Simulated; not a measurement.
# What a change does: single-point calculation on BN

System: BN (P1, 4 atoms in the cell).
Method of run 1: DFT r2SCAN, scalar-relativistic, plane waves, PAW, no spin polarisation.

The structure derives from a Materials Project entry. Text and figures count atoms from 1; the logs count them from 0 in places.

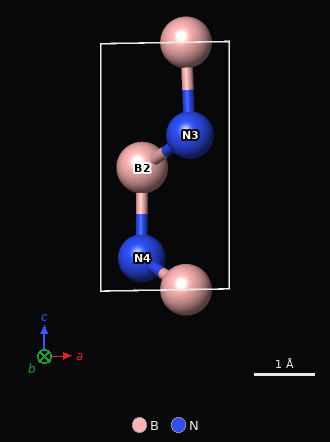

Figure 1. The input geometry (ball-and-stick view of the cell of the calculation, along the b axis; atoms are numbered from 1 in the order of the input).

**The input, run 1**
```yaml
crystal:
  lattice:
    - [2.5300366705, -0.0148075999, 0.0263742106]
    - [-1.277842093, 2.2050038856, -0.0140942433]
    - [0.0436231962, -0.00173253, 4.1901673102]
  atoms:
    - { symbol: B, position: [0.6631415443, 0.3294669114, 0.9994216839] }
    - { symbol: B, position: [0.3228269, 0.6623280552, 0.4962454239] }
    - { symbol: "N", position: [0.6942801657, 0.3509330953, 0.6242544361] }
    - { symbol: "N", position: [0.31975139, 0.6572719382, 0.1300784561] }
basis:
  ecutwfc: 500
kpoints:
  mp_grid: { grid: [12, 12, 6] }
hamiltonian:
  xc: r2scan
scf:
  occupations: { method: gaussian, width: 0.05 }
output:
  forces: true
  stress: true
  eigenvalues: true
```

Command:
```bash
dft run input.yaml --threads 1 --pin off --max-ram 2560MiB --backend cpu --events-out ev --progress --plain --runs-dir out
```

Hardware: 1 thread of Arm Neoverse V2, 24 GiB of memory available, shared host.

**Output, shortened to warnings, some set-up lines, iterations and results (run 1)**
```
Basis set: ecut = 500 eV, 585 PW (Γ), exchange–correlation on 80×80×128 points (64 copies of the dense FFT grid, shifted against one another)
Symmetry: 1 space group operations
k-points: 436 of 864 (time reversal used)
Initial density: superposition of atomic densities (neutral atoms: chi_scale 0, normalization atom), corrected by the library's trained network
[...]
SCF iter   1: F=—  HF=-1087.599329 eV  |F-HF|=—  |Δ(HF+E_count)|=         —  Δρ=1.05e-2  dr2=1.68e-2  dr2_τ=6.77e-1  ethr=1.77e-3  ⟨swp⟩=6.3  Hψ=32092  notcnv=0
SCF iter   2: F=—  HF=-1087.789912 eV  |F-HF|=—  |Δ(HF+E_count)|=   1.91e-1  Δρ=6.52e-3  dr2=4.01e-3  dr2_τ=2.51e-4  ethr=1.05e-4  ⟨swp⟩=2.2  Hψ=14052  notcnv=0
SCF iter   3: F=—  HF=-1087.790361 eV  |F-HF|=—  |Δ(HF+E_count)|=   4.49e-4  Δρ=7.01e-4  dr2=9.35e-5  dr2_τ=4.69e-5  ethr=2.51e-5  ⟨swp⟩=2.9  Hψ=10080  notcnv=0
SCF iter   4: F=—  HF=-1087.790376 eV  |F-HF|=—  |Δ(HF+E_count)|=   1.52e-5  Δρ=4.65e-4  dr2=5.21e-5  dr2_τ=7.86e-6  ethr=5.84e-7  ⟨swp⟩=2.0  Hψ=8674  notcnv=0
SCF iter   5: F=—  HF=-1087.790361 eV  |F-HF|=—  |Δ(HF+E_count)|=   1.55e-5  Δρ=8.63e-5  dr2=8.77e-7  dr2_τ=9.83e-8  ethr=3.26e-7  ⟨swp⟩=2.3  Hψ=7899  notcnv=0
SCF iter   6: F=—  HF=-1087.790361 eV  |F-HF|=—  |Δ(HF+E_count)|=   4.63e-7  Δρ=1.98e-5  dr2=1.01e-7  dr2_τ=7.46e-9  ethr=6.25e-10  ⟨swp⟩=6.0  Hψ=25731  notcnv=0
SCF iter   7: F=-1087.790361 eV  HF=-1087.790361 eV  |F-HF|=2.69e-9  |Δ(HF+E_count)|=   2.08e-8  Δρ=8.60e-6  dr2=4.34e-9  dr2_τ=6.21e-10  ethr=6.25e-10  ⟨swp⟩=4.0  Hψ=16423  …
SCF 1 converged in 7 iterations: F = -1087.790361 eV  dr2 = 4.34e-9
SCF converged after 7 iterations
Free energy (F): -1087.790361 eV
Harris-Foulkes:  -1087.790361 eV  (|F-HF|=2.69e-9)
Internal energy: -1087.790361 eV  (E = F + TS)
E sigma→0 (E₀):  -1087.790361 eV
Fermi energy:    14.337742 eV
--- Per-component energies (eV) ---
  E_band       = 46.252947
  E_kinetic    = 373.993046
  E_local      = -350.972007  (includes V_loc(G=0)·N_el)
  E_nonlocal   = 112.185192
  E_hartree    = 99.895298
  E_xc         = -185.111734
  E_vxc        = -256.230351  (∫ρ·V_xc dr)
  E_paw        = -419.163639  (= ΣΔE_a)
  E_vpaw       = -46.543304  (= ΣTr[D̂ρ^β])
  E_aug_tail   = 0.000040  (compensation charges beyond the density's cutoff)
  E_vtau       = 14.029466  (kinetic-family band-sum trace: ∫τ·v_τ [+ j·A + Jᵃ·Aᵃ] dr)
  E_ewald      = -718.520544
  E_core_change = -0.096013  (= ΣΔE_core)
  E_smearing   = -0.000000  (= −TS)
  E_closure    = -0.000000  (closes the sum)
  Σ components = -1087.790361   (vs F -1087.790361, Δ=0.00e0)
--- Forces (eV/Å), atoms counted from 1 ---
  atom   1  B     -0.07046474     0.00153324     0.12131029
  atom   2  B      1.75410511     1.08624457     0.38705541
  atom   3  N     -2.11621065    -1.43328226     0.54530782
  atom   4  N      0.43259860     0.34551663    -1.05368373
  max |Σ_I F_I| component: 2.83e-5 eV/Å
--- Stress (GPa, compression-positive) ---
       11.011559       8.527232      -9.334912
        8.527222       3.437877      -1.121990
       -9.334922      -1.121988       6.466375
  P = ⅓ Tr σ = 6.9719 GPa (69.719 kbar)
```

For run 2 the input was changed thus:
```diff
-    - [2.5300366705, -0.0148075999, 0.0263742106]
-    - [-1.277842093, 2.2050038856, -0.0140942433]
-    - [0.0436231962, -0.00173253, 4.1901673102]
+    - [2.5423146121, 0.0119994285, 0.024029242]
+    - [-1.2607654961, 2.1968230556, -0.0347654866]
+    - [0.0397445958, -0.0434515534, 4.1700914565]
-    - { symbol: B, position: [0.6631415443, 0.3294669114, 0.9994216839] }
-    - { symbol: B, position: [0.3228269, 0.6623280552, 0.4962454239] }
-    - { symbol: "N", position: [0.6942801657, 0.3509330953, 0.6242544361] }
-    - { symbol: "N", position: [0.31975139, 0.6572719382, 0.1300784561] }
+    - { symbol: B, position: [0.6356446277, 0.333320133, 1.0023610125] }
+    - { symbol: B, position: [0.3778821541, 0.6737623722, 0.5040399234] }
+    - { symbol: "N", position: [0.6474881302, 0.3227273474, 0.6225371798] }
+    - { symbol: "N", position: [0.338985088, 0.6701901474, 0.1210618843] }
```

Predict how the results change.

With the same functional and potentials, run 2 lies 57.3 meV per atom higher. The gap on the mesh goes from 5.20 to 5.39 eV. The pressure goes from 6.97 to 9.74 GPa. The largest force goes from 2.613 to 3.319 eV/Å. The number of SCF iterations is the same.

**Output, shortened to warnings, some set-up lines, iterations and results (run 2)**
```
Basis set: ecut = 500 eV, 585 PW (Γ), exchange–correlation on 80×80×128 points (64 copies of the dense FFT grid, shifted against one another)
Symmetry: 1 space group operations
k-points: 436 of 864 (time reversal used)
Initial density: superposition of atomic densities (neutral atoms: chi_scale 0, normalization atom), corrected by the library's trained network
[...]
SCF iter   1: F=—  HF=-1087.372968 eV  |F-HF|=—  |Δ(HF+E_count)|=         —  Δρ=1.11e-2  dr2=1.93e-2  dr2_τ=6.86e-1  ethr=1.77e-3  ⟨swp⟩=6.4  Hψ=32501  notcnv=0
SCF iter   2: F=—  HF=-1087.560676 eV  |F-HF|=—  |Δ(HF+E_count)|=   1.88e-1  Δρ=6.61e-3  dr2=4.05e-3  dr2_τ=2.94e-4  ethr=1.21e-4  ⟨swp⟩=2.2  Hψ=14082  notcnv=0
SCF iter   3: F=—  HF=-1087.561188 eV  |F-HF|=—  |Δ(HF+E_count)|=   5.12e-4  Δρ=7.10e-4  dr2=4.51e-5  dr2_τ=4.13e-5  ethr=2.53e-5  ⟨swp⟩=2.7  Hψ=9242  notcnv=0
SCF iter   4: F=—  HF=-1087.561210 eV  |F-HF|=—  |Δ(HF+E_count)|=   2.24e-5  Δρ=1.90e-4  dr2=7.36e-6  dr2_τ=9.37e-7  ethr=2.82e-7  ⟨swp⟩=2.4  Hψ=8314  notcnv=0
SCF iter   5: F=—  HF=-1087.561209 eV  |F-HF|=—  |Δ(HF+E_count)|=   4.79e-7  Δρ=8.93e-5  dr2=1.83e-6  dr2_τ=2.57e-7  ethr=4.60e-8  ⟨swp⟩=2.0  Hψ=8184  notcnv=0
SCF iter   6: F=—  HF=-1087.561209 eV  |F-HF|=—  |Δ(HF+E_count)|=   2.81e-7  Δρ=3.38e-5  dr2=2.52e-7  dr2_τ=4.44e-9  ethr=1.15e-8  ⟨swp⟩=2.7  Hψ=7777  notcnv=0
SCF iter   7: F=-1087.561209 eV  HF=-1087.561209 eV  |F-HF|=5.52e-9  |Δ(HF+E_count)|=   3.56e-8  Δρ=6.01e-6  dr2=8.52e-9  dr2_τ=2.33e-10  ethr=6.25e-10  ⟨swp⟩=4.6  Hψ=19896  …
SCF 1 converged in 7 iterations: F = -1087.561209 eV  dr2 = 8.52e-9
SCF converged after 7 iterations
Free energy (F): -1087.561209 eV
Harris-Foulkes:  -1087.561209 eV  (|F-HF|=5.52e-9)
Internal energy: -1087.561209 eV  (E = F + TS)
E sigma→0 (E₀):  -1087.561209 eV
Fermi energy:    14.658875 eV
--- Per-component energies (eV) ---
  E_band       = 45.557180
  E_kinetic    = 374.264150
  E_local      = -353.715111  (includes V_loc(G=0)·N_el)
  E_nonlocal   = 112.467110
  E_hartree    = 100.708311
  E_xc         = -185.127038
  E_vxc        = -256.270343  (∫ρ·V_xc dr)
  E_paw        = -419.256523  (= ΣΔE_a)
  E_vpaw       = -46.650834  (= ΣTr[D̂ρ^β])
  E_aug_tail   = 0.000043  (compensation charges beyond the density's cutoff)
  E_vtau       = 14.045488  (kinetic-family band-sum trace: ∫τ·v_τ [+ j·A + Jᵃ·Aᵃ] dr)
  E_ewald      = -716.806139
  E_core_change = -0.096013  (= ΣΔE_core)
  E_smearing   = -0.000000  (= −TS)
  E_closure    = -0.000000  (closes the sum)
  Σ components = -1087.561209   (vs F -1087.561209, Δ=0.00e0)
--- Forces (eV/Å), atoms counted from 1 ---
  atom   1  B      2.27774453    -0.39307734    -0.85557914
  atom   2  B     -3.03142075    -0.31282618    -1.31446351
  atom   3  N      2.38704411     0.42022367     1.04603989
  atom   4  N     -1.63335897     0.28567568     1.12405790
  max |Σ_I F_I| component: 5.51e-5 eV/Å
--- Stress (GPa, compression-positive) ---
       10.091511      -7.939707      -7.590496
       -7.939732       6.878370       8.048675
       -7.590499       8.048687      12.235570
  P = ⅓ Tr σ = 9.7352 GPa (97.352 kbar)
```

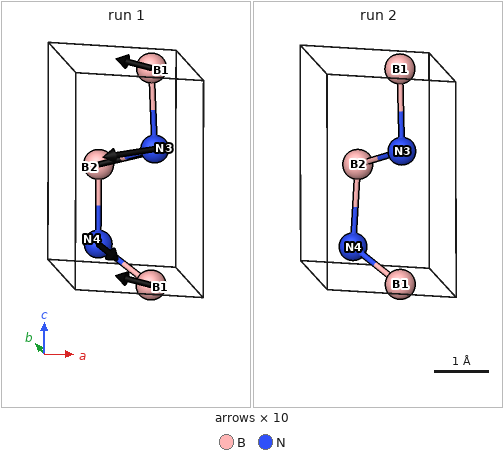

Figure 2. The two input geometries at one scale (ball-and-stick view of the cell of the calculation, seen slightly off an axis). The black arrows on the first give the shifts of the atoms relative to the cell, with their mean removed, magnified 10 times. The largest move relative to the cell is that of B2, 0.13 Å. By element the largest moves are B 0.13 Å, N 0.10 Å. (The mean shift of all atoms is removed.) The drawn cell changes as follows: a 2.530 → 2.542 Å (+0.5 %), b 2.549 → 2.533 Å (−0.6 %), c 4.190 → 4.171 Å (−0.5 %), α 90.6° → 91.6°, β 88.8° → 88.9°, γ 120.4° → 119.6°; the volume changes by +0.2 %. Among the contacts that change: B2–N3 1.464 → 1.686 Å, B1–N4 1.568 → 1.463 Å, B2–N4 1.534 → 1.602 Å, B1–N3 1.573 → 1.584 Å.

**The two runs side by side**

| quantity | run 1 | run 2 |
| --- | --- | --- |
| outcome | converged | converged |
| free energy per atom (eV) | −271.9476 | −271.8903 |
| gap on the mesh (eV) | 5.20 | 5.39 |
| pressure (GPa) | 6.97 | 9.74 |
| volume per atom (Å³) | 5.82 | 5.84 |
| largest force (eV/Å) | 2.613 | 3.319 |
| SCF iterations | 7 | 7 |
| irreducible k-points | 436 | 436 |
| plane waves at Γ | 585 | 585 |
| wall time (shared host) | 29 s | 27 s |

For run 2: The cell is under a pressure of 9.7 GPa at this level, so it is not at its equilibrium volume.
